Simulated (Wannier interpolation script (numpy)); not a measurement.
# Spin Hall conductivity of ZrTi by two programs

ZrTi, hexagonal, space group P6̄m2 (No. 187), a = 3.109 Å and c = 4.920 Å. The same cell went through two programs with PBE and spin–orbit coupling: the unnamed code with soft PAW potentials and a cutoff of 420 eV, Quantum ESPRESSO with norm-conserving potentials and 966 eV. Both sets of Wannier functions (5 × 5 × 3 k-points) were summed by one script, so the plot compares the states and their Wannier functions, not the sum. Here σ^z_xy means spin along z carried along x by a field along y, in units of (ħ/e) S/cm; papers that use ħ/2e print twice the number. Here x lies along a and z along c.

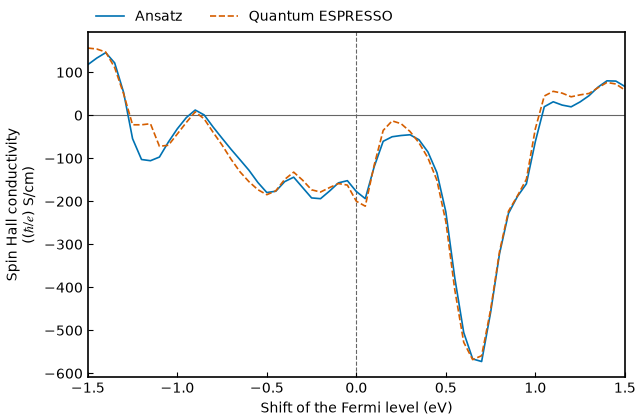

At the Fermi level the spin Hall conductivity σ^z_xy is −177 with the unnamed code and −200 (ħ/e) S/cm with Quantum ESPRESSO. Over the range shown the curves lie at most 86 (ħ/e) S/cm apart, at −1.15 eV, or 15 % of the largest value. Impurity scattering (skew scattering, side jump) isn't included. The structure is taken as given: this run doesn't tell whether it is the form that the compound takes at room conditions.

Values given without a source come from calculations.

Wall times in the study that this comes from, which may hold more runs than are used here (PBE, spin-orbit, ZrTi, 2 atoms), on shared hosts:

| program | run | k-mesh | cutoff | hardware | wall time |
| --- | --- | --- | --- | --- | --- |
| Wannier interpolation script | sums over meshes up to 90×90×54 | 5×5×3 | 420 eV | 4 threads of Arm Neoverse V1 | 84 s |
| Quantum ESPRESSO's pw.x | SCF | 8×8×4 | 966 eV | 4 MPI ranks of Arm Neoverse V1 | 36 s |
| Quantum ESPRESSO's pw.x | states at fixed density | 5×5×3 | 966 eV | 4 MPI ranks of Arm Neoverse V1 | 2.2 min |
| Wannier interpolation script | sums over meshes up to 90×90×54 | 5×5×3 | 966 eV | 4 threads of Arm Neoverse V1 | 76 s |

Each time is that of one step. Some steps read the files of earlier runs, which need not all be listed here.
